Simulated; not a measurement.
**Run report: Al₉N, geometry relaxation (part 1 of 3)**

The run: geometry relaxation of Al₉N (slab, 10 atoms in the cell). Method and program: DFT PBE, scalar-relativistic, plane waves, PAW, PAW set soft_1, no spin polarisation.

The structure derives from a Materials Project entry. The input holds or restrains some coordinates. Forces given for the steps count only the free coordinates.

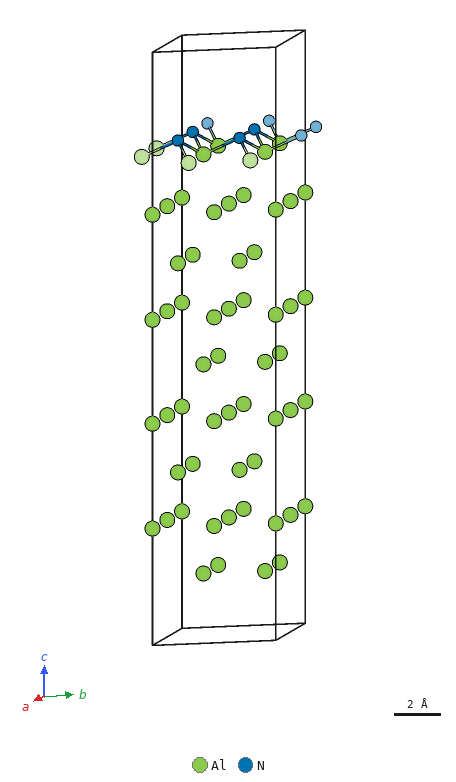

*The input geometry (ball-and-stick view of the 2 × 2 repeat of the cell, with the vacuum cut short, seen slightly off an axis; neighbours outside the cell are drawn fainter). An atom can appear more than once, as a periodic image.*

Input
```yaml
crystal:
  lattice:
    - [2.8535431553, 0.0, 0.0]
    - [-1.4267715776, 2.4712408633, 0.0]
    - [0.0, 0.0, 34.2605581613]
  atoms:
    - { symbol: Al, position: [0.3333333333, 0.6666666667, 0.1167523302] }
    - { symbol: Al, position: [0.0, 0.0, 0.1852090271] }
    - { symbol: Al, position: [0.6666666667, 0.3333333333, 0.2536657239] }
    - { symbol: Al, position: [0.0, 0.0, 0.3221224208] }
    - { symbol: Al, position: [0.3333333333, 0.6666666667, 0.3899858396] }
    - { symbol: Al, position: [0.0, 0.0, 0.457816855] }
    - { symbol: Al, position: [0.6666666667, 0.3333333333, 0.5268325041] }
    - { symbol: Al, position: [0.0, 0.0, 0.595090174] }
    - { symbol: Al, position: [0.3333333333, 0.6666666667, 0.6643370506] }
    - { symbol: "N", position: [0.6666666667, 1.3333333333, 0.6872263534] }
basis:
  ecutwfc: 420
kpoints:
  mp_grid: { grid: [9, 9, 1] }
hamiltonian:
  xc: pbe
  pseudopotentials: { kind: paw, paw: { folder: soft_1 } }
scf:
  occupations: { method: gaussian, width: 0.1 }
output:
  forces: true
  eigenvalues: true
  write_density: true
  write_potential: true
  elf: true
  volumetric_format: npy
relax:
  adjacent_minimum: "off"
  f_tol: 0.025
  max_steps: 16
  constraints: [{ sites: [0, 1, 2, 3, 4, 5, 6, 7, 8] }, { sites: [9], fix: xy }]
efield:
  axis: 3
  dipole_correction: true
  ramp_width: 0.04
```

Run on 1 thread of Arm Neoverse N1, 98 GiB of memory available, shared host.

Launch command:
```bash
dft run input.yaml --threads 1 --pin off --max-ram 3072MiB --backend cpu --events-out ev --progress --plain --runs-dir out
```

What the program printed
```
Engine: dft, aarch64-unknown-linux-gnu
Pseudopotentials: kind: paw
Pseudopotential: Al, paw, valence charge 3, recommended cutoff 420 eV (normal), [file]
Pseudopotential: N, paw, valence charge 5, recommended cutoff 420 eV (normal), [file]
Functional definition: PBE
  parameter kappa = 0.804
  parameter beta = 0.06672455060314922
  exchange = pbe_x(kappa = kappa, mu = beta*pi^2/3)
  correlation = pbe_c(beta = beta)
Crystal: 10 atoms, lattice volume = 241.598 Å³
Basis set: ecut = 420 eV, 4735 PW (Γ), exchange–correlation on 40×40×480 points (8 copies of the dense FFT grid, shifted against one another)
Bands: 26, of which v1, the nominal top of the filled ones, is band 16 counted from 1 (15 counted from 0)
Symmetry: 6 space group operations
Space group: P3m1 (ITA 156), of the structure as read, at distance tolerance 6.2e-5 Å
k-points: 12 of 81 (time reversal used)
Non-local potential: Al, projectors of the file, l = 0: 2, l = 1: 2, l = 2: 1
Non-local potential: N, projectors of the file, l = 0: 2, l = 1: 2, l = 2: 1
PAW form: soft (Blöchl's): semilocal exchange-correlation on the pseudo side does not see the compensation charge
PAW one-centre angular grid: Al, 110 points (default); XC on 64 Gauss nodes
PAW one-centre angular grid: N, 110 points (default); XC on 64 Gauss nodes
Initial density: superposition of atomic densities (neutral atoms: chi_scale 0, normalization atom)
Initial wavefunctions: pseudopotential atomic-orbital guess
Functional: x = pbe(κ = 0.804, μ = 0.2195149727645171), c = pbe(β = 0.06672455060314922)
SCF iter   1: F=—  HF=-5226.026206 eV  |F-HF|=—  |Δ(HF+E_count)|=         —  Δρ=6.63e-2  dr2=6.85e1  ethr=3.10e-3  p=0.000 e·Å  D=6.05e-7 V/Å  ΔV_dip=-0.00 eV  dr2_dipole=7.89e1  V_vac-E_F(+/−)=7.16/7.16 eV  ⟨swp⟩=9.9  Hψ=2163  notcnv=0  defer=4
efield: sawtooth ramp at fractional position 0.8820 (placed from the atoms, in the widest stretch of the axis that holds none; the zero of the levels goes with the place), width 0.0400; the density the first Hamiltonian is built on has a dipole p = 0.000 e·Å; the dipole correction subtracts the counter field D = 6.05e-7 V/Å, which shifts the + side's vacuum level by -0.00 eV against the − side's; the planar-averaged density in the ramp window peaks in size at 1.7e-6 e/Å³
preconditioner: auto → LDOS  [metal: Δε(μ)=0.076 eV  Ē_g=7.724 eV  σ=0.100 eV  W_gap=0.36  n_scr=20 (ndim 8)  ℏωp=13.1 eV  f_vac=0.303  D(μ)=4.03/eV (n_scr^D=18)  β→1.0]
SCF iter   2: F=—  HF=-5225.584490 eV  |F-HF|=—  |Δ(HF+E_count)|=   4.42e-1  Δρ=1.03e-1  dr2=3.85e2  ethr=3.10e-3  p=-0.213 e·Å  D=-1.60e-1 V/Å  ΔV_dip=5.47 eV  dr2_dipole=3.54e2  V_vac-E_F(+/−)=8.81/3.34 eV  ⟨swp⟩=5.2  Hψ=1063  notcnv=0  defer=45  recentre
SCF iter   3: F=—  HF=-5222.999216 eV  |F-HF|=—  |Δ(HF+E_count)|=    2.59e0  Δρ=3.86e-2  dr2=3.83e1  ethr=3.10e-3  p=-0.029 e·Å  D=-2.20e-2 V/Å  ΔV_dip=0.75 eV  dr2_dipole=4.37e1  V_vac-E_F(+/−)=6.75/5.99 eV  ⟨swp⟩=3.3  Hψ=905  notcnv=0  defer=49
SCF iter   4: F=—  HF=-5221.076568 eV  |F-HF|=—  |Δ(HF+E_count)|=    1.92e0  Δρ=1.53e-2  dr2=1.09e1  ethr=3.10e-3  p=-0.107 e·Å  D=-7.99e-2 V/Å  ΔV_dip=2.74 eV  dr2_dipole=9.25e0  V_vac-E_F(+/−)=7.11/4.37 eV  ⟨swp⟩=3.3  Hψ=721  notcnv=0  defer=36
SCF iter   5: F=—  HF=-5220.812686 eV  |F-HF|=—  |Δ(HF+E_count)|=   2.64e-1  Δρ=7.65e-3  dr2=2.88e0  ethr=3.10e-3  p=-0.114 e·Å  D=-8.56e-2 V/Å  ΔV_dip=2.93 eV  dr2_dipole=2.86e0  V_vac-E_F(+/−)=7.18/4.25 eV  ⟨swp⟩=1.7  Hψ=421  notcnv=0  defer=35
SCF iter   6: F=—  HF=-5220.771538 eV  |F-HF|=—  |Δ(HF+E_count)|=   4.11e-2  Δρ=2.79e-3  dr2=2.18e-1  ethr=3.10e-3  p=-0.145 e·Å  D=-1.09e-1 V/Å  ΔV_dip=3.73 eV  dr2_dipole=2.78e-1  V_vac-E_F(+/−)=7.79/4.05 eV  ⟨swp⟩=1.4  Hψ=348  notcnv=0  defer=34
SCF iter   7: F=—  HF=-5220.768499 eV  |F-HF|=—  |Δ(HF+E_count)|=   3.04e-3  Δρ=1.96e-3  dr2=1.71e-1  ethr=6.82e-4  p=-0.143 e·Å  D=-1.07e-1 V/Å  ΔV_dip=3.67 eV  dr2_dipole=1.75e-1  V_vac-E_F(+/−)=7.72/4.05 eV  ⟨swp⟩=1.6  Hψ=381  notcnv=0  defer=34
SCF iter   8: F=—  HF=-5220.764968 eV  |F-HF|=—  |Δ(HF+E_count)|=   3.53e-3  Δρ=2.02e-4  dr2=5.15e-4  ethr=5.35e-4  p=-0.142 e·Å  D=-1.06e-1 V/Å  ΔV_dip=3.64 eV  dr2_dipole=2.13e-4  V_vac-E_F(+/−)=7.71/4.07 eV  ⟨swp⟩=1.6  Hψ=294  notcnv=0  defer=34
SCF iter   9: F=—  HF=-5220.764093 eV  |F-HF|=—  |Δ(HF+E_count)|=   8.75e-4  Δρ=3.93e-4  dr2=7.45e-3  ethr=1.61e-6  p=-0.141 e·Å  D=-1.05e-1 V/Å  ΔV_dip=3.61 eV  dr2_dipole=7.91e-3  V_vac-E_F(+/−)=7.67/4.06 eV  ⟨swp⟩=2.8  Hψ=561  notcnv=0  defer=34
SCF iter  10: F=—  HF=-5220.763984 eV  |F-HF|=—  |Δ(HF+E_count)|=   1.09e-4  Δρ=8.79e-5  dr2=5.76e-4  ethr=1.61e-6  p=-0.140 e·Å  D=-1.05e-1 V/Å  ΔV_dip=3.59 eV  dr2_dipole=5.75e-4  V_vac-E_F(+/−)=7.65/4.06 eV  ⟨swp⟩=1.3  Hψ=306  notcnv=0  defer=34
SCF iter  11: F=—  HF=-5220.763983 eV  |F-HF|=—  |Δ(HF+E_count)|=   7.10e-7  Δρ=6.53e-5  dr2=2.30e-4  ethr=1.61e-6  p=-0.140 e·Å  D=-1.05e-1 V/Å  ΔV_dip=3.59 eV  dr2_dipole=2.24e-4  V_vac-E_F(+/−)=7.66/4.06 eV  ⟨swp⟩=1.0  Hψ=287  notcnv=0  defer=34
SCF iter  12: F=-5220.763970 eV  HF=-5220.763980 eV  |F-HF|=1.01e-5  |Δ(HF+E_count)|=   3.10e-6  Δρ=8.83e-6  dr2=5.40e-6  ethr=4.88e-8  p=-0.140 e·Å  D=-1.05e-1 V/Å  ΔV_dip=3.60 eV  dr2_dipole=4.87e-6  V_vac-E_F(+/−)=7.66/4.06 eV  ⟨swp⟩=26.3  Hψ=3940  notcnv=0
SCF 1 converged in 12 iterations: F = -5220.763970 eV  dr2 = 5.40e-6
  greatest PAW one-centre occupation: 0.824 electrons in one spin orbital (limit 2), on the N atom at site 9 (counted from 0), in its partial waves of l = 0
relax step   1: F+E_penalty+E_count = -5220.76396985 eV  Δ(F+E_penalty+E_count) = +0.000e0 eV  max|allowed force component| = 2.284e0 eV/Å  Δτ_max = 0.0000 Å  (12 SCF iters, dr2 threshold 1.56e-5 eV, accepted)
Initial density: handed on by an earlier stage of this run
Initial wavefunctions: those handed on with the density
SCF iter   1: F=—  HF=-5220.978830 eV  |F-HF|=—  |Δ(HF+E_count)|=         —  Δρ=9.28e-3  dr2=1.91e0  ethr=3.10e-3  p=-0.140 e·Å  D=-1.05e-1 V/Å  ΔV_dip=3.60 eV  dr2_dipole=1.71e0  V_vac-E_F(+/−)=7.74/4.14 eV  ⟨swp⟩=2.2  Hψ=744  notcnv=0  defer=31
efield: sawtooth ramp at fractional position 0.8820 (handed on by an earlier solve), width 0.0400; the density the first Hamiltonian is built on has a dipole p = -0.140 e·Å; the dipole correction subtracts the counter field D = -1.05e-1 V/Å, which shifts the + side's vacuum level by +3.60 eV against the − side's; the planar-averaged density in the ramp window peaks in size at 1.9e-6 e/Å³
preconditioner: auto → LDOS  [insulator: Δε(μ)=0.121 eV  Ē_g=7.522 eV  σ=0.100 eV  W_gap=0.61  n_scr=20 (ndim 8)  ℏωp=13.5 eV  f_vac=0.319  D(μ)=2.19/eV (n_scr^D=12)  ε∞_Penn≈4.2  β→1.0]
SCF iter   2: F=—  HF=-5221.856322 eV  |F-HF|=—  |Δ(HF+E_count)|=   8.77e-1  Δρ=5.01e-2  dr2=1.27e2  ethr=3.10e-3  p=-0.162 e·Å  D=-1.21e-1 V/Å  ΔV_dip=4.15 eV  dr2_dipole=1.11e2  V_vac-E_F(+/−)=7.82/3.67 eV  ⟨swp⟩=2.3  Hψ=644  notcnv=0  defer=35  recentre
SCF iter   3: F=—  HF=-5220.950842 eV  |F-HF|=—  |Δ(HF+E_count)|=   9.05e-1  Δρ=7.13e-3  dr2=1.32e0  ethr=3.10e-3  p=-0.139 e·Å  D=-1.04e-1 V/Å  ΔV_dip=3.56 eV  dr2_dipole=1.19e0  V_vac-E_F(+/−)=7.70/4.14 eV  ⟨swp⟩=2.0  Hψ=577  notcnv=0  defer=37
SCF iter   4: F=—  HF=-5220.921545 eV  |F-HF|=—  |Δ(HF+E_count)|=   2.93e-2  Δρ=1.90e-3  dr2=3.70e-2  ethr=3.10e-3  p=-0.137 e·Å  D=-1.03e-1 V/Å  ΔV_dip=3.51 eV  dr2_dipole=1.86e-2  V_vac-E_F(+/−)=7.62/4.10 eV  ⟨swp⟩=1.1  Hψ=385  notcnv=0  defer=34
SCF iter   5: F=—  HF=-5220.920434 eV  |F-HF|=—  |Δ(HF+E_count)|=   1.11e-3  Δρ=1.80e-3  dr2=1.68e-1  ethr=1.16e-4  p=-0.135 e·Å  D=-1.01e-1 V/Å  ΔV_dip=3.46 eV  dr2_dipole=1.61e-1  V_vac-E_F(+/−)=7.55/4.09 eV  ⟨swp⟩=2.2  Hψ=461  notcnv=0  defer=30
SCF iter   6: F=—  HF=-5220.919074 eV  |F-HF|=—  |Δ(HF+E_count)|=   1.36e-3  Δρ=3.93e-4  dr2=7.60e-3  ethr=1.16e-4  p=-0.134 e·Å  D=-1.00e-1 V/Å  ΔV_dip=3.44 eV  dr2_dipole=3.94e-3  V_vac-E_F(+/−)=7.53/4.10 eV  ⟨swp⟩=1.1  Hψ=281  notcnv=0  defer=30
SCF iter   7: F=—  HF=-5220.918986 eV  |F-HF|=—  |Δ(HF+E_count)|=   8.81e-5  Δρ=9.05e-5  dr2=4.49e-4  ethr=2.37e-5  p=-0.133 e·Å  D=-1.00e-1 V/Å  ΔV_dip=3.42 eV  dr2_dipole=6.86e-5  V_vac-E_F(+/−)=7.52/4.10 eV  ⟨swp⟩=1.2  Hψ=285  notcnv=0  defer=30
SCF iter   8: F=—  HF=-5220.918979 eV  |F-HF|=—  |Δ(HF+E_count)|=   7.43e-6  Δρ=8.50e-5  dr2=3.20e-4  ethr=1.40e-6  p=-0.133 e·Å  D=-9.98e-2 V/Å  ΔV_dip=3.42 eV  dr2_dipole=3.32e-4  V_vac-E_F(+/−)=7.52/4.10 eV  ⟨swp⟩=1.3  Hψ=319  notcnv=0  defer=30
SCF iter   9: F=-5220.918970 eV  HF=-5220.918979 eV  |F-HF|=9.75e-6  |Δ(HF+E_count)|=   3.97e-7  Δρ=1.42e-5  dr2=9.93e-6  ethr=3.13e-7  p=-0.133 e·Å  D=-9.97e-2 V/Å  ΔV_dip=3.42 eV  dr2_dipole=3.89e-7  V_vac-E_F(+/−)=7.52/4.10 eV  ⟨swp⟩=22.5  Hψ=3444  notcnv=0
SCF 2 converged in 9 iterations: F = -5220.918970 eV  dr2 = 9.93e-6
relax step   2: F+E_penalty+E_count = -5220.91896957 eV  Δ(F+E_penalty+E_count) = -1.550e-1 eV  max|allowed force component| = 1.921e0 eV/Å  Δτ_max = 0.0740 Å  (9 SCF iters, dr2 threshold 1.00e-4 eV, accepted)
SCF iter   1: F=—  HF=-5221.395378 eV  |F-HF|=—  |Δ(HF+E_count)|=         —  Δρ=1.52e-2  dr2=1.05e0  ethr=3.10e-3  p=-0.133 e·Å  D=-9.97e-2 V/Å  ΔV_dip=3.42 eV  dr2_dipole=3.92e-1  V_vac-E_F(+/−)=7.56/4.15 eV  ⟨swp⟩=3.8  Hψ=993  notcnv=0  defer=22
efield: sawtooth ramp at fractional position 0.8820 (handed on by an earlier solve), width 0.0400; the density the first Hamiltonian is built on has a dipole p = -0.133 e·Å; the dipole correction subtracts the counter field D = -9.97e-2 V/Å, which shifts the + side's vacuum level by +3.42 eV against the − side's; the planar-averaged density in the ramp window peaks in size at 1.5e-6 e/Å³
preconditioner: auto → LDOS  [metal: Δε(μ)=0.078 eV  Ē_g=7.690 eV  σ=0.100 eV  W_gap=0.41  n_scr=20 (ndim 8)  ℏωp=13.5 eV  f_vac=0.323  D(μ)=2.45/eV (n_scr^D=14)  β→1.0]
SCF iter   2: F=—  HF=-5221.406667 eV  |F-HF|=—  |Δ(HF+E_count)|=   1.13e-2  Δρ=1.76e-2  dr2=4.64e0  ethr=3.10e-3  p=-0.070 e·Å  D=-5.21e-2 V/Å  ΔV_dip=1.79 eV  dr2_dipole=3.38e0  V_vac-E_F(+/−)=5.85/4.07 eV  ⟨swp⟩=3.2  Hψ=749  notcnv=0  defer=33  recentre
SCF iter   3: F=—  HF=-5221.200277 eV  |F-HF|=—  |Δ(HF+E_count)|=   2.06e-1  Δρ=3.29e-3  dr2=1.49e-1  ethr=3.10e-3  p=-0.104 e·Å  D=-7.82e-2 V/Å  ΔV_dip=2.68 eV  dr2_dipole=1.07e-1  V_vac-E_F(+/−)=6.83/4.16 eV  ⟨swp⟩=2.2  Hψ=621  notcnv=0  defer=33
SCF iter   4: F=—  HF=-5221.190983 eV  |F-HF|=—  |Δ(HF+E_count)|=   9.29e-3  Δρ=7.20e-4  dr2=5.67e-3  ethr=4.66e-4  p=-0.106 e·Å  D=-7.96e-2 V/Å  ΔV_dip=2.73 eV  dr2_dipole=3.55e-3  V_vac-E_F(+/−)=6.89/4.16 eV  ⟨swp⟩=1.5  Hψ=388  notcnv=0  defer=33
SCF iter   5: F=—  HF=-5221.190426 eV  |F-HF|=—  |Δ(HF+E_count)|=   5.57e-4  Δρ=1.98e-4  dr2=5.24e-4  ethr=1.77e-5  p=-0.104 e·Å  D=-7.76e-2 V/Å  ΔV_dip=2.66 eV  dr2_dipole=2.51e-4  V_vac-E_F(+/−)=6.82/4.16 eV  ⟨swp⟩=2.0  Hψ=521  notcnv=0  defer=33
SCF iter   6: F=-5221.190394 eV  HF=-5221.190410 eV  |F-HF|=1.64e-5  |Δ(HF+E_count)|=   1.55e-5  Δρ=6.17e-5  dr2=1.41e-5  ethr=3.13e-7  p=-0.104 e·Å  D=-7.81e-2 V/Å  ΔV_dip=2.67 eV  dr2_dipole=5.36e-6  V_vac-E_F(+/−)=6.84/4.16 eV  ⟨swp⟩=25.2  Hψ=3896  notcnv=0
SCF 3 converged in 6 iterations: F = -5221.190394 eV  dr2 = 1.41e-5
```

Timing: the PBE relaxation behind this (10 atoms in its input) needed 2 min of wall time on one thread of Arm Neoverse N1. The machine was shared, so the time is rough. The program was a development build.
